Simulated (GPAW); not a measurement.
# TaC: what the settings do to the optical spectrum, part 2 of 2

How far do the settings move the optical read-outs of TaC? The cell comes from an older database entry, whose edges can differ from later determinations, mostly by under a per cent.

GPAW 26.7.0; DFT, PBE, plane-wave PAW (GPAW data sets), scalar-relativistic, RPA, optical limit.

So far. Step 5 (Local-field cutoff, 15 eV): The conductivity's main peak above 1 eV stays at 8.81 eV, at about the same cost with the bands' step included (this step alone took 25 s, against 26 s). Step 6 (Fewer bands): The conductivity's main peak above 1 eV stays at 8.81 eV, at about the same cost with the bands' step included (this step alone took 15 s, against 26 s).

The database entry behind the starting cell differs from later determinations by our own check (0.1 to 0.3 % short, probably kX units), so it need not match the best structure at ambient conditions.

## Step 8: Coarser mesh, 16×16×16

The spectrum is a sum over the zone, so the mesh is the first thing to converge.

This step: DFT, PBE, plane-wave PAW (GPAW data sets), scalar-relativistic, bands at fixed density (GPAW 26.7.0).

nscf.py reads:

```python
from ase.dft.bandgap import bandgap
from gpaw import GPAW, FermiDirac

calc = GPAW('gs.gpw').fixed_density(kpts={'size': (16, 16, 16), 'gamma': True}, nbands=29, convergence={'bands': 23},
                                    occupations=FermiDirac(0.05), txt='nscf.txt')
print('gap (eV)', bandgap(calc, output=None)[0])
print('direct gap (eV)', bandgap(calc, direct=True, output=None)[0])
print('top band over the Fermi level (eV)', min(calc.get_eigenvalues(kpt=k)[22] for k in range(len(calc.get_ibz_k_points()))) - calc.get_fermi_level())
calc.write('full.gpw', mode='all')
```

Run with:

```
$ OMP_NUM_THREADS=1 python nscf.py
```

Numbers of over 12 decimals in the logs are rounded to 6 here.

The log of the run:

```text
Diagonalizing LCAO Hamiltonian
Converting LCAO to pw mode
convergence criteria:
- Maximum integral of absolute [eigenst]ate change: 4e-08 eV^2 / valence electron
maximum number of iterations: 150

SCF iterations
|iter     |      energy | eigst |  dens |
|iter:   1||             | +2.79 |       |
|iter:   2||             | +0.64 |       |
|iter:   3||             | -1.37 |       |
|iter:   4||             | -3.27 |       |
|iter:   5||             | -5.20 |       |
|iter:   6||             | -6.98 |       |
|iter:   7||             | -8.02c|       |
SCF steps: 7
  __  _  _
 | _ |_)|_||  |
 |__||  | ||/\| - 26.7.0

Versions:
  Python: 3.12.14
  ASE:    3.29.0
  Numpy:  2.5.5
  Scipy:  1.18.1
  Libxc:  7.0.0

Input parameters:
  mode=PW(ecut=500.0),
  convergence={'bands': 23},
  gpts=array([18, 18, 18]),
  kpts=MonkhorstPack(size=(16, 16, 16), gamma=True),
  maxiter=150,
  nbands=29,
  occupations=Occupations(name='fermi-dirac', width=0.05, fixmagmom=False),
  parallel={},
  xc=XC(name='PBE')

--- standard output ---
gap (eV) 0.0
direct gap (eV) 0.0
top band over the Fermi level (eV) 28.760045
```

The job ended after 35 s (1 thread of Arm Neoverse V2, shared host; peak memory 0.19 GiB).

## Step 9: Dielectric function on the coarser mesh, 16×16×16

A change of the response mesh tests the sum over the zone.

This step: DFT, PBE, plane-wave PAW (GPAW data sets), scalar-relativistic, RPA, optical limit (GPAW 26.7.0).

df.py reads:

```python
from gpaw.response.df import DielectricFunction

df = DielectricFunction('full.gpw', frequencies={'type': 'nonlinear', 'domega0': 0.03, 'omega2': 8},
                        ecut=50,
                        eta=0.1,
                        nbands=23,
                        rate=0.05,
                        txt='df.txt')
for direction in ['x']:
    df.get_dielectric_function(xc='RPA', direction=direction, filename=f'df_{direction}.csv')
```

Run with:

```
$ OMP_NUM_THREADS=1 python df.py
```

The log of the run:

```text
Using integrator: PointIntegrator
NonLinearFrequencyDescriptor(from 0.000 to 102.839 eV, 543 points)
Nonperiodic BCs:  [False False False]
Using integrator: PointIntegrator
NonLinearFrequencyDescriptor(from 0.000 to 102.839 eV, 543 points)
Nonperiodic BCs:  [False False False]
Using integrator: PointIntegrator

Calculating chi0 body with:
    Ground state adapter containing:
    Number of spins: 1
    Number of kpoints: 4096
    Number of irreducible kpoints: 145
    Number of completely occupied states: 8
    Number of partially occupied states: 11

[...]
Integral kind: spectral function wings

Calculating drude chi0 with:
    Number of frequency points:543
    Plasma frequency decay rate: 0.05 eV

    Ground state adapter containing:
    Number of spins: 1
    Number of kpoints: 4096
    Number of irreducible kpoints: 145
    Number of completely occupied states: 8
    Number of partially occupied states: 11

Symmetries of q_c:
    Direct symmetries (Uq -> q): 48
    Indirect symmetries (TUq -> q): 0
In total 48 allowed symmetries.

145 groups of equivalent kpoints. 96.4599609375% reduction.

Integral kind: intraband
Plasma frequency:
[[5.65-0.j 0.  +0.j 0.  -0.j]
 [0.  +0.j 5.65-0.j 0.  +0.j]
 [0.  -0.j 0.  +0.j 5.65-0.j]]
```

Elapsed: 10 s, on 1 thread; peak memory 0.23 GiB.

The sum runs over mesh points 0.15 Å⁻¹ apart with no interpolation, so peaks are partly noise of the mesh, and the Drude plasma energy, a sum over the Fermi surface, isn't converged.

The Im ε has structure finer than the step of the table below, so its rows give means over 0.5 eV, whole bins alone (the curve runs from 0.305 to 15.0 eV). Peaks (eV: height): base run 4.84: 15.0, 8.83: 10.00, 11.71: 5.63; dielectric function on the coarser mesh, 16×16×16 1.56: 11.4, 4.93: 16.9, 8.83: 10.5.

The runs together. Im ε against photon energy; means over each step:

| photon energy (eV) | base run | dielectric function on the coarser mesh, 16×16×16 |
| --- | --- | --- |
| 1.0 | 15.7 | 12.8 |
| 1.5 | 9.21 | 9.41 |
| 2.0 | 7.70 | 6.09 |
| 2.5 | 5.55 | 5.89 |
| 3.0 | 5.50 | 5.86 |
| 3.5 | 6.42 | 5.93 |
| 4.0 | 8.36 | 8.38 |
| 4.5 | 13.4 | 12.2 |
| 5.0 | 13.3 | 14.8 |
| 5.5 | 10.9 | 10.0 |
| 6.0 | 8.96 | 9.22 |
| 6.5 | 8.35 | 8.18 |
| 7.0 | 8.74 | 8.75 |
| 7.5 | 7.17 | 7.36 |
| 8.0 | 6.14 | 5.75 |
| 8.5 | 7.34 | 7.58 |
| 9.0 | 7.70 | 7.71 |
| 9.5 | 4.51 | 4.36 |
| 10.0 | 5.23 | 5.23 |
| 10.5 | 4.77 | 4.79 |
| 11.0 | 3.98 | 4.04 |
| 11.5 | 4.87 | 4.77 |
| 12.0 | 4.92 | 4.98 |
| 12.5 | 3.93 | 4.00 |
| 13.0 | 2.85 | 2.77 |
| 13.5 | 2.36 | 2.39 |
| 14.0 | 1.84 | 1.80 |
| 14.5 | 1.77 | 1.85 |

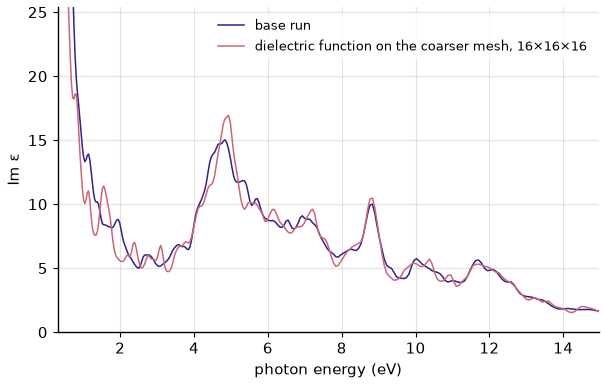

Im ε, plotted against photon energy.

## Step 10: Summary of results

```json
{
  "main peak of the optical conductivity above 1 eV, first axis": "8.81 eV"
}
```

What this shows: The conductivity's main peak above 1 eV changes by under 1 % in “local-field cutoff, 15 eV” and “fewer bands”. The carriers' damping of 0.05 eV is typed, not computed; it shapes the response at the lowest energies. Spin-orbit coupling is left out although heavy atoms are present. The sum runs over mesh points, so small or evenly spaced maxima can still be ripples of the mesh. In this version of GPAW the matrix elements of the optical limit are incomplete, which can lower ε − 1 by up to a tenth where first-row anions or d states rule, and shift it by more in d metals. GPAW's carrier term has the form −ωp²/(ω + i·rate)², which damps like twice the rate and fails at low energy, so the curves leave the lowest energies out.

[Machine, clock and banner lines and Python warnings are left out of the logs.]

[Logs are printed without paths, hosts, clocks, repeated set-up lines and the standing remarks that a program may print on its own settings, such as how far it seeks lower states.]

[Hosts, paths, dates, database ids (printed as entryN), source tags and the programs' standing remarks are cut or masked in the printed files.]
